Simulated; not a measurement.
**SiH4 (singlet): trial inputs and their diagnosis at scale of all distances = 1.475**

3 inputs are run for SiH4 (singlet) as typed; the log has to tell whether the result can be used and what must change.

Computed with an electronic-structure code, Gaussian basis. Level: the settings change from run to run.

### Step 1. What is computed

The geometry derives from a PBE0/def2-TZVP stationary point (not a proven minimum). All distances are scaled together.

5 atoms, charge 0, spin multiplicity 1.

Atoms are counted from 1 here; the program's logs count them from 0.

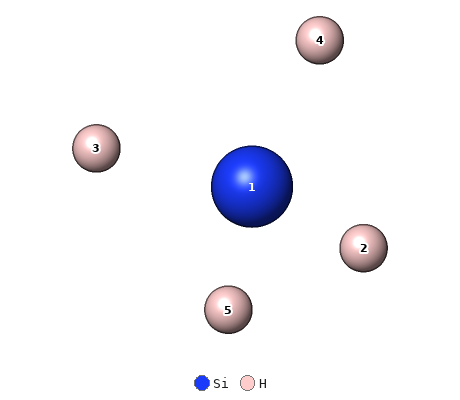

The structure; silicon blue, hydrogen pink; atoms are numbered from 1 in the order of the file.

### Step 2. Input 1

The input, in.yaml:

```yaml
crystal:
  periodic: [false, false, false]
  atoms:
    - {symbol: Si, position_ang: [0.000000, 0.000000, 0.000000]}
    - {symbol: H, position_ang: [1.262379, 1.266649, 1.263825]}
    - {symbol: H, position_ang: [-1.267838, -1.260276, 1.264732]}
    - {symbol: H, position_ang: [-1.260727, 1.261914, -1.270195]}
    - {symbol: H, position_ang: [1.266186, -1.268287, -1.258362]}
basis:
  gaussian: {orbitals: cc-pVDZ}
correlation: {active_space: {window: {electrons: 6, orbitals: 3}, states: [{multiplicity: 1, weights: [0.5, 0.5, 1]}]}}
output: {forces: true}
```

Started as:

```
$ dft run in.yaml --threads 1 --pin off --events-out ev --progress --plain --max-ram 2393MiB
```

Log:

```text
Functional definition: HF
  name "HF"
  cite "Fock, Z. Phys. 61, 126 (1930) doi:10.1007/BF01340294"
  parent pbe
  exchange = exact_x
  correlation = 0
685 factors; integrals over basis functions are off by at most 1.8e-7 eV
mean field evaluation 1: about -7916.1210 eV, gradient 8.9e0 eV
mean field evaluation 2: about -7916.1215 eV, gradient 8.8e0 eV
mean field evaluation 4: about -7916.6217 eV, gradient 1.0e0 eV
mean field evaluation 8: about -7916.6299 eV, gradient 1.1e-4 eV
mean field -7916.62985663 eV, -290.9307811467 hartree, gradient 1.6e-6 eV, S^2 0.000000; 0 other end points of the search recorded, 0 dependent functions left out
reference -7916.62985663 eV, -290.9307811467 hartree; 9, 9 occupied and 29, 29 virtual orbitals, 685 factors
Error: 3 states are sought, and the space of determinants holds 1 states of this symmetry and spin
```

It took 0.27 s on 1 thread of Intel Xeon Platinum 8488C, shared host.

**Diagnosis.** The run stopped with an error. It says: «3 states are sought, and the space of determinants holds 1 states of this symmetry and spin». Cure: ask for fewer states or enlarge the space.

### Step 3. Input 2

The input, in.yaml:

```yaml
crystal:
  periodic: [false, false, false]
  atoms:
    - {symbol: Si, position_ang: [0.000000, 0.000000, 0.000000]}
    - {symbol: H, position_ang: [1.262379, 1.266649, 1.263825]}
    - {symbol: H, position_ang: [-1.267838, -1.260276, 1.264732]}
    - {symbol: H, position_ang: [-1.260727, 1.261914, -1.270195]}
    - {symbol: H, position_ang: [1.266186, -1.268287, -1.258362]}
basis:
  gaussian: {orbitals: cc-pVDZ}
magnetization: {spin_polarized: false}
correlation: {method: CCSDT(Q), electrons: outside_noble_gas}
```

Launched as before.

Log:

```text
Error: YAML parse error: error: line 12 column 23: unknown variant `CCSDT(Q)`, expected one of mp2, rpa, ccsd, ccsd_t, bccd, bccd_t, ccsdt, ccsdt_q, ccsdt_q_b, ccsdtq, fci, sc_nevpt2, fic_nevpt4_sd, fic_mrcisd_q, fic_mrcisd_q_relaxed
  --> <input>:12:23
   |
10 |   gaussian: {orbitals: cc-pVDZ}
11 | magnetization: {spin_polarized: false}
12 | correlation: {method: CCSDT(Q), electrons: outside_noble_gas}
   |                       ^ unknown variant `CCSDT(Q)`, expected one of mp2, rpa, ccsd, ccsd_t, bccd, bccd_t, ccsdt, ccsdt_q, ccsdt_q_b, ccsdtq, fci, sc_nevpt2, fic_nevpt4_sd, fic_mrcisd_q, fic_mrcisd_q_relaxed
```

Wall time 0.03 s (1 thread of Intel Xeon Platinum 8488C, shared host).

Diagnosis: The run was refused. The method's name isn't one that the program knows. Cure: name one from the list in the message.

### Step 4. Input 3

The input, in.yaml:

```yaml
crystal:
  periodic: [false, false, false]
  atoms:
    - {symbol: Si, position_ang: [0.000000, 0.000000, 0.000000]}
    - {symbol: H, position_ang: [1.262379, 1.266649, 1.263825]}
    - {symbol: H, position_ang: [-1.267838, -1.260276, 1.264732]}
    - {symbol: H, position_ang: [-1.260727, 1.261914, -1.270195]}
    - {symbol: H, position_ang: [1.266186, -1.268287, -1.258362]}
basis:
  gaussian: {orbitals: def2-mTZVP, point_charges: [{charge: -0.50, position_ang: [4.195, 0.708, -0.201]}]}
magnetization: {spin_polarized: false}
correlation: {method: mp2, frozen_orbitals: {Si: 9}}
```

The command is unchanged.

Log:

```text
Functional definition: HF
  name "HF"
  cite "Fock, Z. Phys. 61, 126 (1930) doi:10.1007/BF01340294"
  parent pbe
  exchange = exact_x
  correlation = 0
Error: "frozen_orbitals" has no count for H
```

It took 0.06 s on 1 thread of Intel Xeon Platinum 8488C, shared host.

What is wrong: The run was refused. The frozen-orbital counts are incomplete or too large. Cure: leave frozen_orbitals out, or give each element a count that its core has. The input holds other settings too (beside a point charge).

### Step 5. Summary

| input | level | ended | cause | time |
| --- | --- | --- | --- | --- |
| 1 | CASSCF(6,3)/cc-pVDZ | stopped by an error | 3 states are sought, and the space of determinants holds 1 states of this symmetry and spin | 0.27 s |
| 2 | 'CCSDT(Q)'/cc-pVDZ | refused | the method's name isn't one that the program knows | 0.03 s |
| 3 | MP2 on RHF/def2-mTZVP | refused | the frozen-orbital counts are incomplete or too large | 0.06 s |

1 stopped by an error, 2 refused.
